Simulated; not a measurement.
# GaBN (doublet): PBE, BLYP, r2SCAN, B97M-V, PBE0, B3LYP, wB97M-V over vertical spin and charge gaps, def2-QZVPP

Aim: run GaBN (doublet) with these functionals over vertical spin and charge gaps, and hold them against the top wave-function level at the same points.

Computed with an electronic-structure code, Gaussian basis. Level: def2-QZVPP, all electrons in the functionals.

The runs, in order: PBE, BLYP, r2SCAN, B97M-V, PBE0, B3LYP, wB97M-V, at charge 0, doublet; charge 0, quartet; charge 1, singlet; charge 1, triplet.

8 further runs of the same task are left out: 8 set aside as unsound or not needed.

## (1) What is computed

The geometry is a PBE0/def2-TZVP stationary point (not a proven minimum). No spin-orbit coupling is included. The filled d shell of Ga may be among the frozen orbitals whatever the setting's name suggests; the logs give the count.

3 atoms, charge 0, spin multiplicity 2.

Atoms are counted from 1 here; the program's logs count them from 0.

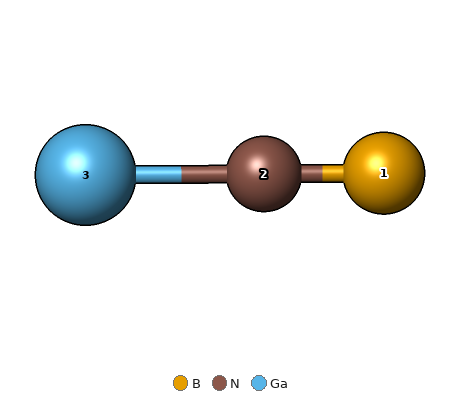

The geometry (boron amber, nitrogen brown, gallium blue); atoms are numbered from 1 in the order of the file.

No dispersion term is added; B97M-V, wB97M-V hold VV10 nonlocal correlation. B3LYP takes the VWN-RPA correlation.

The geometry shown and the zero of energy belong to the point charge 0, doublet. The yardstick, RCCSD(T), and other wave-function levels (R restricted, U unrestricted, valence and pair active spaces) come from earlier runs.

## (2) PBE, charge 0, doublet

in.yaml

```yaml
crystal:
  periodic: [false, false, false]
  atoms:
    - {symbol: B, position_ang: [0.000000, 0.000000, -1.467200]}
    - {symbol: N, position_ang: [0.000000, 0.000000, -0.205200]}
    - {symbol: Ga, position_ang: [0.000000, 0.000000, 1.672400]}
basis:
  gaussian: {orbitals: "def2-QZVPP.json"}
magnetization: {spin_polarized: true, initial_magnetization: 1}
hamiltonian: {xc: {name: PBE}}
output: {orbitals: {seedname: orbitals}}
```

Launch:

```sh
$ dft run in.yaml --threads 1 --pin off --events-out ev --progress --plain --max-ram 2393MiB
```

Standard output, cut to the lines that bear on the results:

```text
Functional definition: PBE
  name "PBE"
  cite "Perdew, Burke & Ernzerhof, Phys. Rev. Lett. 77, 3865 (1996) doi:10.1103/PhysRevLett.77.3865"
  parent pbe
[...]
873 factors; their error is unknown
[...]
mean field -54534.14903382 eV, -2004.0930124192 hartree, gradient 6.1e-6 eV, S^2 0.760846; 0 other end points of the search recorded, 0 dependent functions left out
reference -54534.14907262 eV, -2004.0930138448 hartree; 22, 21 occupied and 181, 182 virtual orbitals, 873 factors
Total energy: -54534.14907262 eV, -2004.0930138448 hartree
```

It took 3.3 s on 1 thread of Intel Xeon 6975P-C, shared host; peak memory 0.26 GiB.

From the report: ⟨S²⟩ of the determinant 0.761 (pure doublet: 0.75).

## (3) PBE, charge 0, quartet

Changes to in.yaml since step 2:

```diff
@@ -8,3 +8,3 @@
   gaussian: {orbitals: "def2-QZVPP.json"}
-magnetization: {spin_polarized: true, initial_magnetization: 1}
+magnetization: {spin_polarized: true, initial_magnetization: 3}
 hamiltonian: {xc: {name: PBE}}
```

Launched as before.

Standard output, cut to the lines that bear on the results:

```text
Functional definition: PBE
  name "PBE"
  cite "Perdew, Burke & Ernzerhof, Phys. Rev. Lett. 77, 3865 (1996) doi:10.1103/PhysRevLett.77.3865"
  parent pbe
[...]
873 factors; their error is unknown
[...]
mean field -54530.71604379 eV, -2003.9668523623 hartree, gradient 3.0e-5 eV, S^2 3.767165; 8 other end points of the search recorded, 0 dependent functions left out
reference -54530.71608644 eV, -2003.9668539298 hartree; 23, 20 occupied and 180, 183 virtual orbitals, 873 factors
Total energy: -54530.71608644 eV, -2003.9668539298 hartree
```

Run time: 16 s. Hardware: 1 thread of Intel Xeon 6975P-C, shared host; peak memory 0.49 GiB.

From the report: ⟨S²⟩ of the determinant 3.767 (pure quartet: 3.75).

From charge 0, doublet: +79.2 kcal/mol.

## (4) PBE, charge 1, singlet

Changes to in.yaml since step 3:

```diff
@@ -8,3 +8,4 @@
   gaussian: {orbitals: "def2-QZVPP.json"}
-magnetization: {spin_polarized: true, initial_magnetization: 3}
+total_charge: 1
+magnetization: {spin_polarized: true, initial_magnetization: 0}
 hamiltonian: {xc: {name: PBE}}
```

Launched as before.

Standard output, cut to the lines that bear on the results:

```text
Functional definition: PBE
  name "PBE"
  cite "Perdew, Burke & Ernzerhof, Phys. Rev. Lett. 77, 3865 (1996) doi:10.1103/PhysRevLett.77.3865"
  parent pbe
[...]
873 factors; their error is unknown
[...]
mean field -54525.05944460 eV, -2003.7589761764 hartree, gradient 1.6e-5 eV, S^2 0.684356; 7 other end points of the search recorded, 0 dependent functions left out
reference -54525.05949009 eV, -2003.7589778482 hartree; 21, 21 occupied and 182, 182 virtual orbitals, 873 factors
Total energy: -54525.05949009 eV, -2003.7589778482 hartree
```

It took 16 s on 1 thread of Intel Xeon 6975P-C, shared host; peak memory 0.45 GiB.

From the report: ⟨S²⟩ of the determinant 0.684 (pure singlet: 0.00). The determinant is far from a pure spin state, so its energy mixes those of several spin states (harmless only where they are near-degenerate, as at dissociation).

From charge 0, doublet: +209.6 kcal/mol.

## (5) PBE, charge 1, triplet

Changes to in.yaml since step 4:

```diff
@@ -9,3 +9,3 @@
 total_charge: 1
-magnetization: {spin_polarized: true, initial_magnetization: 0}
+magnetization: {spin_polarized: true, initial_magnetization: 2}
 hamiltonian: {xc: {name: PBE}}
```

Same command.

Standard output, cut to the lines that bear on the results:

```text
Functional definition: PBE
  name "PBE"
  cite "Perdew, Burke & Ernzerhof, Phys. Rev. Lett. 77, 3865 (1996) doi:10.1103/PhysRevLett.77.3865"
  parent pbe
[...]
873 factors; their error is unknown
[...]
mean field -54524.65637853 eV, -2003.7441637715 hartree, gradient 1.3e-5 eV, S^2 2.010412; 4 other end points of the search recorded, 0 dependent functions left out
reference -54524.65642501 eV, -2003.7441654795 hartree; 22, 20 occupied and 181, 183 virtual orbitals, 873 factors
Total energy: -54524.65642501 eV, -2003.7441654795 hartree
```

It took 8.5 s on 1 thread of Intel Xeon 6975P-C, shared host; peak memory 0.42 GiB.

From the report: ⟨S²⟩ of the determinant 2.010 (pure triplet: 2.00).

From charge 0, doublet: +218.9 kcal/mol.

## (6) BLYP, charge 0, doublet

Changes to in.yaml since step 5:

```diff
@@ -8,5 +8,3 @@
   gaussian: {orbitals: "def2-QZVPP.json"}
-total_charge: 1
-magnetization: {spin_polarized: true, initial_magnetization: 2}
-hamiltonian: {xc: {name: PBE}}
-output: {orbitals: {seedname: orbitals}}
+magnetization: {spin_polarized: true, initial_magnetization: 1}
+hamiltonian: {xc: {name: BLYP}}
```

Same command.

Standard output, cut to the lines that bear on the results:

```text
Functional definition: BLYP
  name "BLYP"
  cite "Becke, Phys. Rev. A 38, 3098 (1988) doi:10.1103/PhysRevA.38.3098"
  cite "Lee, Yang & Parr, Phys. Rev. B 37, 785 (1988) doi:10.1103/PhysRevB.37.785"
[...]
873 factors; their error is unknown
[...]
mean field -54546.63395519 eV, -2004.5518248167 hartree, gradient 2.6e-5 eV, S^2 0.756537; 1 other end points of the search recorded, 0 dependent functions left out
reference -54546.63422461 eV, -2004.5518347177 hartree; 22, 21 occupied and 181, 182 virtual orbitals, 873 factors
Total energy: -54546.63422461 eV, -2004.5518347177 hartree
```

It took 5 s on 1 thread of Intel Xeon 6975P-C, shared host; peak memory 0.26 GiB.

From the report: ⟨S²⟩ of the determinant 0.757 (pure doublet: 0.75).

## (7) BLYP, charge 0, quartet

Changes to in.yaml since step 6:

```diff
@@ -8,3 +8,3 @@
   gaussian: {orbitals: "def2-QZVPP.json"}
-magnetization: {spin_polarized: true, initial_magnetization: 1}
+magnetization: {spin_polarized: true, initial_magnetization: 3}
 hamiltonian: {xc: {name: BLYP}}
```

The command is unchanged.

Standard output, cut to the lines that bear on the results:

```text
Functional definition: BLYP
  name "BLYP"
  cite "Becke, Phys. Rev. A 38, 3098 (1988) doi:10.1103/PhysRevA.38.3098"
  cite "Lee, Yang & Parr, Phys. Rev. B 37, 785 (1988) doi:10.1103/PhysRevB.37.785"
[...]
873 factors; their error is unknown
[...]
mean field -54542.95709275 eV, -2004.4167026144 hartree, gradient 2.4e-5 eV, S^2 3.760076; 10 other end points of the search recorded, 0 dependent functions left out
reference -54542.95736122 eV, -2004.4167124807 hartree; 23, 20 occupied and 180, 183 virtual orbitals, 873 factors
Total energy: -54542.95736122 eV, -2004.4167124807 hartree
```

Run time: 18 s. Hardware: 1 thread of Intel Xeon 6975P-C, shared host; peak memory 0.48 GiB.

From the report: ⟨S²⟩ of the determinant 3.760 (pure quartet: 3.75).

From charge 0, doublet: +84.8 kcal/mol.

## (8) BLYP, charge 1, singlet

Changes to in.yaml since step 7:

```diff
@@ -8,3 +8,4 @@
   gaussian: {orbitals: "def2-QZVPP.json"}
-magnetization: {spin_polarized: true, initial_magnetization: 3}
+total_charge: 1
+magnetization: {spin_polarized: true, initial_magnetization: 0}
 hamiltonian: {xc: {name: BLYP}}
```

The command is unchanged.

Standard output, cut to the lines that bear on the results:

```text
Functional definition: BLYP
  name "BLYP"
  cite "Becke, Phys. Rev. A 38, 3098 (1988) doi:10.1103/PhysRevA.38.3098"
  cite "Lee, Yang & Parr, Phys. Rev. B 37, 785 (1988) doi:10.1103/PhysRevB.37.785"
[...]
873 factors; their error is unknown
[...]
mean field -54537.58149483 eV, -2004.2191530347 hartree, gradient 1.3e-5 eV, S^2 0.614724; 8 other end points of the search recorded, 0 dependent functions left out
reference -54537.58179146 eV, -2004.2191639355 hartree; 21, 21 occupied and 182, 182 virtual orbitals, 873 factors
Total energy: -54537.58179146 eV, -2004.2191639355 hartree
```

Run time: 18 s. Hardware: 1 thread of Intel Xeon 6975P-C, shared host; peak memory 0.46 GiB.

From the report: ⟨S²⟩ of the determinant 0.615 (pure singlet: 0.00). The determinant is far from a pure spin state, so its energy mixes those of several spin states (harmless only where they are near-degenerate, as at dissociation).

From charge 0, doublet: +208.8 kcal/mol.

## (9) BLYP, charge 1, triplet

Changes to in.yaml since step 8:

```diff
@@ -9,3 +9,3 @@
 total_charge: 1
-magnetization: {spin_polarized: true, initial_magnetization: 0}
+magnetization: {spin_polarized: true, initial_magnetization: 2}
 hamiltonian: {xc: {name: BLYP}}
```

Launched as before.

Standard output, cut to the lines that bear on the results:

```text
Functional definition: BLYP
  name "BLYP"
  cite "Becke, Phys. Rev. A 38, 3098 (1988) doi:10.1103/PhysRevA.38.3098"
  cite "Lee, Yang & Parr, Phys. Rev. B 37, 785 (1988) doi:10.1103/PhysRevB.37.785"
[...]
873 factors; their error is unknown
[...]
mean field -54537.12798305 eV, -2004.2024867839 hartree, gradient 6.2e-6 eV, S^2 2.006275; 4 other end points of the search recorded, 0 dependent functions left out
reference -54537.12827742 eV, -2004.2024976020 hartree; 22, 20 occupied and 181, 183 virtual orbitals, 873 factors
Total energy: -54537.12827742 eV, -2004.2024976020 hartree
```

Run time: 14 s. Hardware: 1 thread of Intel Xeon 6975P-C, shared host; peak memory 0.47 GiB.

From the report: ⟨S²⟩ of the determinant 2.006 (pure triplet: 2.00).

From charge 0, doublet: +219.2 kcal/mol.

## (10) r2SCAN, charge 0, doublet

Changes to in.yaml since step 9:

```diff
@@ -8,4 +8,3 @@
   gaussian: {orbitals: "def2-QZVPP.json"}
-total_charge: 1
-magnetization: {spin_polarized: true, initial_magnetization: 2}
-hamiltonian: {xc: {name: BLYP}}
+magnetization: {spin_polarized: true, initial_magnetization: 1}
+hamiltonian: {xc: {name: r2SCAN}}
```

Launched as before.

Standard output, cut to the lines that bear on the results:

```text
Functional definition: r2SCAN
  name "r2SCAN"
  cite "Furness, Kaplan, Ning, Perdew & Sun, J. Phys. Chem. Lett. 11, 8208 (2020) doi:10.1021/acs.jpclett.0c02405"
  cite "Furness, Kaplan, Ning, Perdew & Sun, J. Phys. Chem. Lett. 11, 9248 (2020) doi:10.1021/acs.jpclett.0c03077"
  parent r2scan
[...]
873 factors; their error is unknown
[...]
mean field -54543.14172564 eV, -2004.4234877481 hartree, gradient 2.9e-5 eV, S^2 0.769518; 0 other end points of the search recorded, 0 dependent functions left out
reference -54543.14174423 eV, -2004.4234884311 hartree; 22, 21 occupied and 181, 182 virtual orbitals, 873 factors
Total energy: -54543.14174423 eV, -2004.4234884311 hartree
```

Wall time 6 s (1 thread of Intel Xeon 6975P-C, shared host); peak memory 0.3 GiB.

From the report: ⟨S²⟩ of the determinant 0.770 (pure doublet: 0.75).

## (11) r2SCAN, charge 0, quartet

Changes to in.yaml since step 10:

```diff
@@ -8,3 +8,3 @@
   gaussian: {orbitals: "def2-QZVPP.json"}
-magnetization: {spin_polarized: true, initial_magnetization: 1}
+magnetization: {spin_polarized: true, initial_magnetization: 3}
 hamiltonian: {xc: {name: r2SCAN}}
```

Launched as before.

Standard output, cut to the lines that bear on the results:

```text
Functional definition: r2SCAN
  name "r2SCAN"
  cite "Furness, Kaplan, Ning, Perdew & Sun, J. Phys. Chem. Lett. 11, 8208 (2020) doi:10.1021/acs.jpclett.0c02405"
  cite "Furness, Kaplan, Ning, Perdew & Sun, J. Phys. Chem. Lett. 11, 9248 (2020) doi:10.1021/acs.jpclett.0c03077"
  parent r2scan
[...]
873 factors; their error is unknown
[...]
mean field -54539.94574780 eV, -2004.3060377288 hartree, gradient 5.9e-5 eV, S^2 3.782805; 8 other end points of the search recorded, 0 dependent functions left out
reference -54539.94576896 eV, -2004.3060385063 hartree; 23, 20 occupied and 180, 183 virtual orbitals, 873 factors
Total energy: -54539.94576896 eV, -2004.3060385063 hartree
```

It took 28 s on 1 thread of Intel Xeon 6975P-C, shared host; peak memory 0.55 GiB.

From the report: ⟨S²⟩ of the determinant 3.783 (pure quartet: 3.75).

From charge 0, doublet: +73.7 kcal/mol.

## (12) r2SCAN, charge 1, singlet

Changes to in.yaml since step 11:

```diff
@@ -8,3 +8,4 @@
   gaussian: {orbitals: "def2-QZVPP.json"}
-magnetization: {spin_polarized: true, initial_magnetization: 3}
+total_charge: 1
+magnetization: {spin_polarized: true, initial_magnetization: 0}
 hamiltonian: {xc: {name: r2SCAN}}
```

The command is unchanged.

Standard output, cut to the lines that bear on the results:

```text
Functional definition: r2SCAN
  name "r2SCAN"
  cite "Furness, Kaplan, Ning, Perdew & Sun, J. Phys. Chem. Lett. 11, 8208 (2020) doi:10.1021/acs.jpclett.0c02405"
  cite "Furness, Kaplan, Ning, Perdew & Sun, J. Phys. Chem. Lett. 11, 9248 (2020) doi:10.1021/acs.jpclett.0c03077"
  parent r2scan
[...]
873 factors; their error is unknown
[...]
mean field -54534.01108628 eV, -2004.0879429404 hartree, gradient 1.4e-5 eV, S^2 0.852869; 7 other end points of the search recorded, 0 dependent functions left out
reference -54534.01110255 eV, -2004.0879435384 hartree; 21, 21 occupied and 182, 182 virtual orbitals, 873 factors
Total energy: -54534.01110255 eV, -2004.0879435384 hartree
```

It took 37 s on 1 thread of Intel Xeon 6975P-C, shared host; peak memory 0.55 GiB.

From the report: ⟨S²⟩ of the determinant 0.853 (pure singlet: 0.00). The determinant is far from a pure spin state, so its energy mixes those of several spin states (harmless only where they are near-degenerate, as at dissociation).

From charge 0, doublet: +210.6 kcal/mol.

## (13) r2SCAN, charge 1, triplet

Changes to in.yaml since step 12:

```diff
@@ -9,3 +9,3 @@
 total_charge: 1
-magnetization: {spin_polarized: true, initial_magnetization: 0}
+magnetization: {spin_polarized: true, initial_magnetization: 2}
 hamiltonian: {xc: {name: r2SCAN}}
```

Same command.

Standard output, cut to the lines that bear on the results:

```text
Functional definition: r2SCAN
  name "r2SCAN"
  cite "Furness, Kaplan, Ning, Perdew & Sun, J. Phys. Chem. Lett. 11, 8208 (2020) doi:10.1021/acs.jpclett.0c02405"
  cite "Furness, Kaplan, Ning, Perdew & Sun, J. Phys. Chem. Lett. 11, 9248 (2020) doi:10.1021/acs.jpclett.0c03077"
  parent r2scan
[...]
873 factors; their error is unknown
[...]
mean field -54533.74223757 eV, -2004.0780629325 hartree, gradient 3.2e-5 eV, S^2 2.018422; 4 other end points of the search recorded, 0 dependent functions left out
reference -54533.74225404 eV, -2004.0780635380 hartree; 22, 20 occupied and 181, 183 virtual orbitals, 873 factors
Total energy: -54533.74225404 eV, -2004.0780635380 hartree
```

It took 13 s on 1 thread of Intel Xeon 6975P-C, shared host; peak memory 0.46 GiB.

From the report: ⟨S²⟩ of the determinant 2.018 (pure triplet: 2.00).

From charge 0, doublet: +216.8 kcal/mol.

## (14) B97M-V, charge 0, doublet

Changes to in.yaml since step 13:

```diff
@@ -8,4 +8,3 @@
   gaussian: {orbitals: "def2-QZVPP.json"}
-total_charge: 1
-magnetization: {spin_polarized: true, initial_magnetization: 2}
-hamiltonian: {xc: {name: r2SCAN}}
+magnetization: {spin_polarized: true, initial_magnetization: 1}
+hamiltonian: {xc: {name: B97M-V}}
```

Launched as before.

Standard output, cut to the lines that bear on the results:

```text
Functional definition: B97M-V
  name "B97M-V"
  cite "Mardirossian & Head-Gordon, J. Chem. Phys. 142, 074111 (2015) doi:10.1063/1.4907719"
  cite "Becke, J. Chem. Phys. 107, 8554 (1997) doi:10.1063/1.475007"
  cite "Vydrov & Van Voorhis, J. Chem. Phys. 133, 244103 (2010) doi:10.1063/1.3521275"
  # Of w^i u^j: cxij and so on, Table III.
[...]
  gx(w, u) = cx00 + cx01*u + cx02*u^2 + (cx10 + cx11*u)*w
[...]
  gos(w, u) = cos00 + cos01*u + cos03*u^3 + cos10*w + cos32*w^3*u^2
[...]
      + integral(e_c_pw_mod_opposite_spin*gos(b97_w_opposite, b97_u_opposite)) + vv10(b, c)
873 factors; their error is unknown
[...]
mean field -54534.54206660 eV, -2004.1074561072 hartree, gradient 3.1e-5 eV, S^2 0.765596; 1 other end points of the search recorded, 0 dependent functions left out
reference -54534.54212382 eV, -2004.1074582100 hartree; 22, 21 occupied and 181, 182 virtual orbitals, 873 factors
Total energy: -54534.54212382 eV, -2004.1074582100 hartree
```

Wall time 14 s (1 thread of Intel Xeon 6975P-C, shared host); peak memory 0.49 GiB.

From the report: ⟨S²⟩ of the determinant 0.766 (pure doublet: 0.75).

## (15) B97M-V, charge 0, quartet

Changes to in.yaml since step 14:

```diff
@@ -8,3 +8,3 @@
   gaussian: {orbitals: "def2-QZVPP.json"}
-magnetization: {spin_polarized: true, initial_magnetization: 1}
+magnetization: {spin_polarized: true, initial_magnetization: 3}
 hamiltonian: {xc: {name: B97M-V}}
```

Same command.

Standard output, cut to the lines that bear on the results:

```text
Functional definition: B97M-V
  name "B97M-V"
  cite "Mardirossian & Head-Gordon, J. Chem. Phys. 142, 074111 (2015) doi:10.1063/1.4907719"
  cite "Becke, J. Chem. Phys. 107, 8554 (1997) doi:10.1063/1.475007"
  cite "Vydrov & Van Voorhis, J. Chem. Phys. 133, 244103 (2010) doi:10.1063/1.3521275"
  # Of w^i u^j: cxij and so on, Table III.
[...]
  gx(w, u) = cx00 + cx01*u + cx02*u^2 + (cx10 + cx11*u)*w
[...]
  gos(w, u) = cos00 + cos01*u + cos03*u^3 + cos10*w + cos32*w^3*u^2
[...]
      + integral(e_c_pw_mod_opposite_spin*gos(b97_w_opposite, b97_u_opposite)) + vv10(b, c)
873 factors; their error is unknown
[...]
mean field -54530.88912672 eV, -2003.9732130427 hartree, gradient 3.0e-5 eV, S^2 3.770518; 10 other end points of the search recorded, 0 dependent functions left out
reference -54530.88918869 eV, -2003.9732153202 hartree; 23, 20 occupied and 180, 183 virtual orbitals, 873 factors
Total energy: -54530.88918869 eV, -2003.9732153202 hartree
```

Run time: 46 s. Hardware: 1 thread of Intel Xeon 6975P-C, shared host; peak memory 0.61 GiB.

From the report: ⟨S²⟩ of the determinant 3.771 (pure quartet: 3.75).

From charge 0, doublet: +84.2 kcal/mol.

## (16) B97M-V, charge 1, singlet

Changes to in.yaml since step 15:

```diff
@@ -8,3 +8,4 @@
   gaussian: {orbitals: "def2-QZVPP.json"}
-magnetization: {spin_polarized: true, initial_magnetization: 3}
+total_charge: 1
+magnetization: {spin_polarized: true, initial_magnetization: 0}
 hamiltonian: {xc: {name: B97M-V}}
```

The command is unchanged.

Standard output, cut to the lines that bear on the results:

```text
Functional definition: B97M-V
  name "B97M-V"
  cite "Mardirossian & Head-Gordon, J. Chem. Phys. 142, 074111 (2015) doi:10.1063/1.4907719"
  cite "Becke, J. Chem. Phys. 107, 8554 (1997) doi:10.1063/1.475007"
  cite "Vydrov & Van Voorhis, J. Chem. Phys. 133, 244103 (2010) doi:10.1063/1.3521275"
  # Of w^i u^j: cxij and so on, Table III.
[...]
  gx(w, u) = cx00 + cx01*u + cx02*u^2 + (cx10 + cx11*u)*w
[...]
  gos(w, u) = cos00 + cos01*u + cos03*u^3 + cos10*w + cos32*w^3*u^2
[...]
      + integral(e_c_pw_mod_opposite_spin*gos(b97_w_opposite, b97_u_opposite)) + vv10(b, c)
873 factors; their error is unknown
[...]
mean field -54525.45074409 eV, -2003.7733561672 hartree, gradient 1.8e-5 eV, S^2 0.647354; 7 other end points of the search recorded, 0 dependent functions left out
reference -54525.45080870 eV, -2003.7733585416 hartree; 21, 21 occupied and 182, 182 virtual orbitals, 873 factors
Total energy: -54525.45080870 eV, -2003.7733585416 hartree
```

Run time: 41 s. Hardware: 1 thread of Intel Xeon 6975P-C, shared host; peak memory 0.57 GiB.

From the report: ⟨S²⟩ of the determinant 0.647 (pure singlet: 0.00). The determinant is far from a pure spin state, so its energy mixes those of several spin states (harmless only where they are near-degenerate, as at dissociation).

From charge 0, doublet: +209.7 kcal/mol.

## (17) B97M-V, charge 1, triplet

Changes to in.yaml since step 16:

```diff
@@ -9,3 +9,3 @@
 total_charge: 1
-magnetization: {spin_polarized: true, initial_magnetization: 0}
+magnetization: {spin_polarized: true, initial_magnetization: 2}
 hamiltonian: {xc: {name: B97M-V}}
```

Same command.

Standard output, cut to the lines that bear on the results:

```text
Functional definition: B97M-V
  name "B97M-V"
  cite "Mardirossian & Head-Gordon, J. Chem. Phys. 142, 074111 (2015) doi:10.1063/1.4907719"
  cite "Becke, J. Chem. Phys. 107, 8554 (1997) doi:10.1063/1.475007"
  cite "Vydrov & Van Voorhis, J. Chem. Phys. 133, 244103 (2010) doi:10.1063/1.3521275"
  # Of w^i u^j: cxij and so on, Table III.
[...]
  gx(w, u) = cx00 + cx01*u + cx02*u^2 + (cx10 + cx11*u)*w
[...]
  gos(w, u) = cos00 + cos01*u + cos03*u^3 + cos10*w + cos32*w^3*u^2
[...]
      + integral(e_c_pw_mod_opposite_spin*gos(b97_w_opposite, b97_u_opposite)) + vv10(b, c)
873 factors; their error is unknown
[...]
mean field -54524.97118298 eV, -2003.7557326216 hartree, gradient 7.6e-6 eV, S^2 2.013679; 4 other end points of the search recorded, 0 dependent functions left out
reference -54524.97125086 eV, -2003.7557351163 hartree; 22, 20 occupied and 181, 183 virtual orbitals, 873 factors
Total energy: -54524.97125086 eV, -2003.7557351163 hartree
```

Run time: 41 s. Hardware: 1 thread of Intel Xeon 6975P-C, shared host; peak memory 0.59 GiB.

From the report: ⟨S²⟩ of the determinant 2.014 (pure triplet: 2.00).

From charge 0, doublet: +220.7 kcal/mol.

(Part 1 of 2 ends here.)
